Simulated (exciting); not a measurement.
# X-ray absorption near the F K edge of SF₆: the core exciton

SF₆, cubic, space group Im3̄m (No. 229), a = 5.747 Å. The F K edge comes from the Bethe–Salpeter equation on LDA bands in exciting, an all-electron program, with 33 empty bands on 3 × 3 × 3 k-points and a Lorentzian half width of 0.45 eV. The legend names which part of the interaction between the excited electron and the core hole is kept.

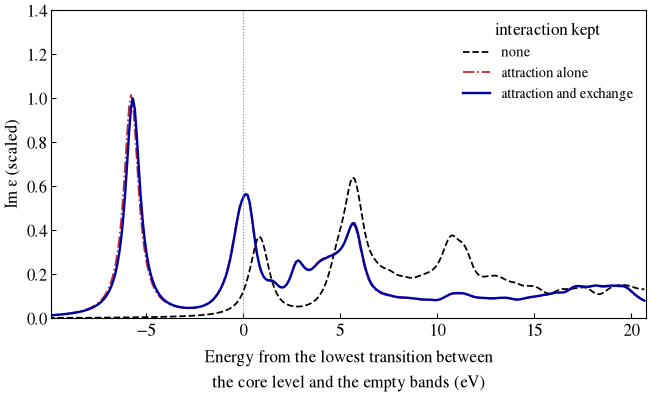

In the range drawn the curve without any interaction is highest at 5.7 eV, the one with the full interaction at −5.7 eV. Of the absorption drawn, the part below 3 eV rises from 15 to 50 %: the attraction between the electron and the hole moves weight down. The maximum at −5.7 eV lies under the onset: there the electron is bound to the core hole. On 27 k-points such energies aren't converged. Small wiggles at higher energy come partly from the coarse mesh. The computed onset is no measured edge energy, so only energy differences are shown. The run says nothing on whether this crystal structure is the stable one.

Wall times in the study that this comes from, which may hold more runs than are used here (exciting, LDA, LAPW, SF6, 7 atoms, k-mesh 3×3×3), on shared hosts:

| run | empty bands | hardware | runs | wall time |
| --- | --- | --- | --- | --- |
| SCF | – | 2 MPI ranks of Arm Neoverse V2 | 2 | 68 to 69 s each |
| core-level BSE | 33 | 2 MPI ranks of Arm Neoverse V2 | 1 | 16 min |
| independent-particle core spectrum, from stored matrix elements | 33 | 2 threads of Arm Neoverse V2 | 1 | 1.5 s |
| core-level BSE without exchange, from stored matrix elements | 33 | 2 threads of Arm Neoverse V2 | 1 | 6 s |

Each time is that of one step. Some steps read the files of earlier runs, which need not all be listed here.
